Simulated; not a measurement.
**ZrTi2: convergence and cost**

The task, for ZrTi2: see how the k-point mesh shifted by half a step moves the results.

Program: an electronic-structure code. Level of theory: DFT r2SCAN, scalar-relativistic, plane waves, PAW. These are calculated values, not measurements.

## 1. The structure to begin with

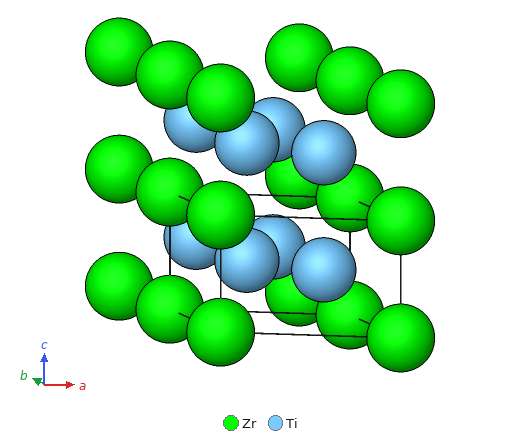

The starting structure, seen slightly off an axis (zirconium green, titanium blue). 1×2×2 cells are drawn. Atoms on the faces are drawn again on the opposite ones.

Structure file:

```
Zr Ti
1.0
     4.72441    0.00000    0.00000
    -2.36221    4.09146    0.00000
     0.00000    0.00000    3.00345
Zr Ti
1 2
Cartesian
  0.0000 0.0000 0.0000
  2.3622 1.3638 1.5017
  0.0000 2.7276 1.5017
```

Source of the structure: the Materials Project (structure only). It is taken as it stands there.

## 2. The base run, which the others are set against

File input.yaml:

```yaml
crystal:
  lattice:
    - [4.7244142807, 0.0, 0.0]
    - [-2.3622071403, 4.0914627851, 0.0]
    - [0.0, 0.0, 3.00344532]
  atoms:
    - { symbol: Zr, position: [0.0, 0.0, 0.0] }
    - { symbol: Ti, position: [0.66666667, 0.33333333, 0.5] }
    - { symbol: Ti, position: [0.33333333, 0.66666667, 0.5] }
basis:
  ecutwfc: 500
kpoints:
  mp_grid: { grid: [12, 12, 14] }
hamiltonian:
  xc: r2scan
scf:
  occupations: { method: gaussian, width: 0.1 }
output:
  forces: true
  stress: true
  eigenvalues: true
  populations: true
```

It was run beforehand and gave: -3067.8924 eV/atom at zero smearing, pressure -0.09 GPa, largest force 0.000 eV/Å, no gap on the mesh, in 9 SCF cycles and 6.8 s.

## 3. K-point mesh shifted by half a step: 6×6×6

File input.yaml:

```yaml
crystal:
  lattice:
    - [4.7244142807, 0.0, 0.0]
    - [-2.3622071403, 4.0914627851, 0.0]
    - [0.0, 0.0, 3.00344532]
  atoms:
    - { symbol: Zr, position: [0.0, 0.0, 0.0] }
    - { symbol: Ti, position: [0.6666666667, 0.3333333333, 0.5] }
    - { symbol: Ti, position: [0.3333333333, 0.6666666667, 0.5] }
basis:
  ecutwfc: 500
kpoints:
  mp_grid: { grid: [6, 6, 6], shift: [0.5, 0.5, 0.5] }
hamiltonian:
  xc: r2scan
scf:
  occupations: { method: gaussian, width: 0.1 }
output:
  forces: true
  stress: true
  eigenvalues: true
```

The log of the run (excerpt; [...] marks lines left out):

```text
Warning: crystal.symmetry: narrowed to the stabiliser of the k-point mesh — unitary ops 24 → 8; excluded 16 operations that carry a point of the 6×6×6 mesh (shift [0.5, 0.5, 0.5]) off the mesh (the run samples exactly the mesh kpoints.mp_grid names, as under crystal.symmetry.detect: [...]
Warning: RAYON_NUM_THREADS=2 ignored (pool sized by the plan → 2); use --threads N
[...]
Pseudopotentials: kind: paw
Pseudopotential: Zr, paw, valence charge 12, recommended cutoff 500 eV (meta_gga), Zr.paw
Pseudopotential: Ti, paw, valence charge 12, recommended cutoff 500 eV (meta_gga), Ti.paw
Functional definition: r2SCAN
[...]
Crystal: 3 atoms, lattice volume = 58.056 Å³
Basis set: ecut = 500 eV, 1469 PW (Γ), exchange–correlation on 144×144×96 points (64 copies of the dense FFT grid, shifted against one another)
Bands: 22, of which v1, the nominal top of the filled ones, is band 18 counted from 1 (17 counted from 0)
Symmetry: 8 space group operations
k-points: 36 of 216
[...]
SCF iter   1: F=—  HF=-9203.615715 eV  |F-HF|=—  |Δ(HF+E_count)|=         —  Δρ=1.29e-2  dr2=8.98e-2  dr2_τ=2.19e-2  ethr=1.77e-3  ⟨swp⟩=4.1  Hψ=2756  notcnv=0
[...]
SCF iter   9: F=-9203.693142 eV  HF=-9203.693142 eV  |F-HF|=3.59e-8  |Δ(HF+E_count)|=   5.56e-9  Δρ=6.31e-6  dr2=4.75e-8  dr2_τ=9.72e-10  ethr=2.78e-10  ⟨swp⟩=4.0  Hψ=2474  notcnv=0
[...]
SCF converged after 9 iterations
Free energy (F): -9203.693142 eV
[...]
E sigma→0 (E₀):  -9203.685683 eV
Entropy (-TS):   -0.014919 eV (-4.973 meV/atom)
Fermi energy:    13.619917 eV
[...]
--- Forces (eV/Å), atoms counted from 1 ---
  atom   1  Zr     0.00000000     0.00000000     0.00000000
  atom   2  Ti    -0.02827935     0.01632709     0.00000000
  atom   3  Ti     0.02827935    -0.01632709    -0.00000000
[...]
--- Stress (GPa, compression-positive) ---
       -0.383059      -0.052343       0.000000
       -0.052343      -0.443500       0.000000
        0.000000       0.000000       0.095694
  P = ⅓ Tr σ = -0.2436 GPa (-2.436 kbar)
--- Band table (eV; the first three rows and the last of 36) ---
  k-point 0: bands = ["-45.5789", "-45.4613", "-36.6846", "-20.9497", "-20.9311", "-20.6598", "-20.5691", "-20.5474", "-20.5197", "-14.0655", "-14.0621", "-13.5937", "7.6850", "11.4909", "11.9832", "12.4344", "12.9580", "13.1610", "13.9468", "14.7121", "14.8504", "14.9185"]
[...]
```

It took 2 s on 2 threads of an x86-64 CPU, shared host; peak memory 0.54 GiB.

Result: -3067.8952 eV/atom at zero smearing, pressure -0.24 GPa, largest force 0.033 eV/Å and no gap on the mesh. The log warns that the mesh lowers the symmetry.

## 4. K-point mesh shifted by half a step: 6×6×8

Changes to input.yaml since step 3:

```diff
@@ -12,3 +12,3 @@
 kpoints:
-  mp_grid: { grid: [6, 6, 6], shift: [0.5, 0.5, 0.5] }
+  mp_grid: { grid: [6, 6, 8], shift: [0.5, 0.5, 0.5] }
 hamiltonian:
```

The log of the run (excerpt; [...] marks lines left out):

```text
Warning: crystal.symmetry: narrowed to the stabiliser of the k-point mesh — unitary ops 24 → 8; excluded 16 operations that carry a point of the 6×6×8 mesh (shift [0.5, 0.5, 0.5]) off the mesh (the run samples exactly the mesh kpoints.mp_grid names, as under crystal.symmetry.detect: [...]
Warning: RAYON_NUM_THREADS=2 ignored (pool sized by the plan → 2); use --threads N
[...]
[... 4 set-up lines as earlier in the session ...]
[...]
Crystal: 3 atoms, lattice volume = 58.056 Å³
Basis set: ecut = 500 eV, 1469 PW (Γ), exchange–correlation on 144×144×96 points (64 copies of the dense FFT grid, shifted against one another)
Bands: 22, of which v1, the nominal top of the filled ones, is band 18 counted from 1 (17 counted from 0)
[... 1 set-up line as earlier in the session ...]
k-points: 48 of 288
[...]
SCF iter   1: F=—  HF=-9203.610016 eV  |F-HF|=—  |Δ(HF+E_count)|=         —  Δρ=1.31e-2  dr2=9.31e-2  dr2_τ=2.20e-2  ethr=1.77e-3  ⟨swp⟩=4.1  Hψ=3697  notcnv=0
[...]
SCF iter   9: F=-9203.687551 eV  HF=-9203.687552 eV  |F-HF|=4.34e-8  |Δ(HF+E_count)|=   1.33e-8  Δρ=7.14e-6  dr2=6.14e-8  dr2_τ=1.13e-9  ethr=2.78e-10  ⟨swp⟩=4.0  Hψ=3250  notcnv=0
[...]
SCF converged after 9 iterations
Free energy (F): -9203.687551 eV
[...]
E sigma→0 (E₀):  -9203.681169 eV
Entropy (-TS):   -0.012766 eV (-4.255 meV/atom)
Fermi energy:    13.591973 eV
[...]
--- Forces (eV/Å), atoms counted from 1 ---
  atom   1  Zr     0.00000000     0.00000000     0.00000000
  atom   2  Ti    -0.03265767     0.01885491     0.00000000
  atom   3  Ti     0.03265767    -0.01885491    -0.00000000
[...]
--- Stress (GPa, compression-positive) ---
       -0.120358      -0.083230      -0.000000
       -0.083230      -0.216464       0.000000
       -0.000000       0.000000       0.128498
  P = ⅓ Tr σ = -0.0694 GPa (-0.694 kbar)
--- Band table (eV; the first three rows and the last of 48) ---
  k-point 0: bands = ["-45.5948", "-45.4774", "-36.6846", "-20.9632", "-20.9449", "-20.6690", "-20.5792", "-20.5617", "-20.5338", "-14.0647", "-14.0597", "-13.5635", "7.6180", "11.4236", "11.9848", "12.4618", "13.0135", "13.2058", "13.8981", "14.7100", "14.8274", "14.9567"]
[...]
```

It took 2.7 s on 2 threads of an x86-64 CPU, shared host; peak memory 0.59 GiB.

Result: -3067.8937 eV/atom at zero smearing, pressure -0.07 GPa, largest force 0.038 eV/Å and no gap on the mesh. The log warns that the mesh lowers the symmetry.

## 5. The sweep of the k-point mesh shifted by half a step side by side

ΔE: energy per atom at zero smearing, less that of the base run (12×12×14 mesh through Γ, Gaussian smearing of 0.1 eV). Pressure is positive in compression.

| shifted mesh | ΔE (meV/atom) | pressure (GPa) | largest change of a force component (eV/Å) | irreducible points | SCF cycles | CPU time |
| --- | --- | --- | --- | --- | --- | --- |
| 6×6×6 | -2.80 | -0.24 | 0.028 | 36 | 9 | 3.8 s |
| 6×6×8 | -1.29 | -0.07 | 0.033 | 48 | 9 | 5.1 s |

The times were taken beside other jobs on the same host; read them as orders of magnitude.

## 6. Summary of results

```
                                                 quantity                    value
largest energy shift, k-point mesh shifted by half a step  -2.80 meV/atom at 6×6×6
```

What this shows: The densest shifted mesh lands 1.29 meV/atom from the base run. The shift lowers the symmetry that the mesh keeps.
